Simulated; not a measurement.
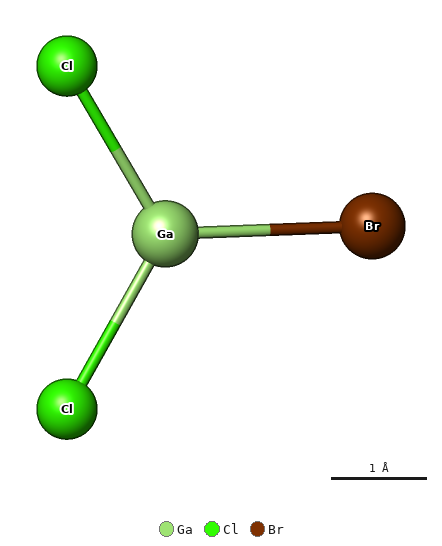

**Figure 1.** The input geometry (ball-and-stick view, seen at a tilt). Sticks mark near contacts. Bond lengths as drawn: Br–Ga 2.25 Å and Cl–Ga 2.11 Å.

# Single-point calculation, with input and output: GaBrCl₂

GaBrCl₂, computed with RKS PBE-D4/def2-TZVPP.

The geometry comes from this level: PBE0-D4/def2-TZVP.

Input
```yaml
crystal:
  periodic: [false, false, false]
  atoms:
    - {symbol: Ga, position_ang: [-0.530172, -0.693376, 0.205053]}
    - {symbol: Cl, position_ang: [0.483271, -1.908155, -1.198173]}
    - {symbol: Cl, position_ang: [-2.231335, 0.399342, -0.414468]}
    - {symbol: Br, position_ang: [0.194085, -0.565226, 2.336427]}
basis:
  gaussian: {orbitals: def2-TZVPP}
hamiltonian: {xc: pbe, dispersion: d4}
```

Command:
```bash
dft run in.yaml --threads 8 --pin off --events-out ev --progress --plain --max-ram 19148MiB
```

Log
```
Functional definition: PBE
  name "PBE"
  cite "Perdew, Burke & Ernzerhof, Phys. Rev. Lett. 77, 3865 (1996) doi:10.1103/PhysRevLett.77.3865"
  parent pbe
  parameter kappa = 0.804
  parameter beta = 0.06672455060314922
  exchange = pbe_x(kappa = kappa, mu = beta*pi^2/3)
  correlation = pbe_c(beta = beta)
1332 factors; their error is unknown
mean field evaluation 1: about -147444.3697 eV, gradient 4.0e1 eV
mean field evaluation 2: about -147440.3158 eV, gradient 7.0e1 eV
mean field evaluation 4: about -147446.4108 eV, gradient 2.4e0 eV
mean field evaluation 8: about -147446.3766 eV, gradient 9.3e-2 eV
mean field -147446.37661745 eV, -5418.5543979475 hartree, gradient 4.7e-5 eV, S^2 0.000000; 0 other end points of the search recorded, 0 dependent functions left out
reference -147446.37665296 eV, -5418.5543992526 hartree; 50, 50 occupied and 130, 130 virtual orbitals, 1332 factors
Total energy: -147446.53702732 eV, -5418.5602929017 hartree
```

Summary

```csv
quantity,value
outcome,converged
total energy,−147446.5370 eV
mean-field energy,−147446.3767 eV
dispersion energy,−0.1604 eV
SCF solution under orbital rotations,stable
hardware,"8 threads of Intel Xeon, 31 GiB of memory available, shared host"
wall time,0.55 s (CPU time 2.9 s)
peak memory,0.51 GiB
```
